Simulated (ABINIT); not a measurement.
# Si: electron bands

Si in the hexagonal space group P6₃/mmc; a = 3.831 Å and c = 6.333 Å. The plot shows bands taken from an LDA calculation by ABINIT (a plane-wave cutoff of 327 eV). Dots are the computed points. Zero is the top of the valence band.

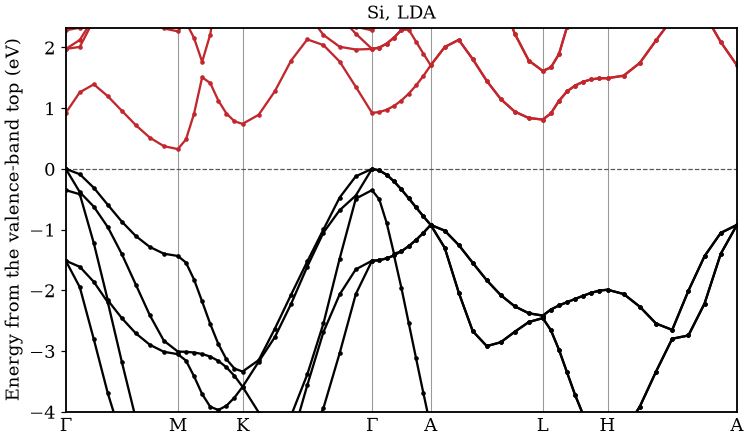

On the lines shown, the highest filled state is at Γ, the lowest empty one at M. The gap between them is 0.33 eV and indirect; the smallest vertical gap is 0.92 eV, at Γ. Gaps from LDA tend to fall short of measured ones, often by a third or more. Si normally takes another structure (Fd3̄m).

| point | highest filled (eV) | lowest empty (eV) | difference (eV) |
| --- | --- | --- | --- |
| Γ | 0.00 | 0.92 | 0.92 |
| M | −1.43 | 0.33 | 1.76 |
| K | −3.34 | 0.74 | 4.08 |
| A | −0.92 | 1.71 | 2.63 |
| L | −2.42 | 0.81 | 3.23 |
| H | −1.99 | 1.49 | 3.48 |

The underlying crystal structure is not the ambient form of Si, or its cell was measured under non-ambient conditions.

Wall times in the study that this comes from, which may hold more runs than are used here (ABINIT, LDA, Si, 4 atoms, cutoff 12 Ha), all on 1 thread of Arm Neoverse V1, shared host:

| run | k-mesh | wall time |
| --- | --- | --- |
| SCF | 6×6×4 | 7.5 s |
| bands | – | 14 s |

Each time is that of one step. Some steps read the files of earlier runs, which need not all be listed here.
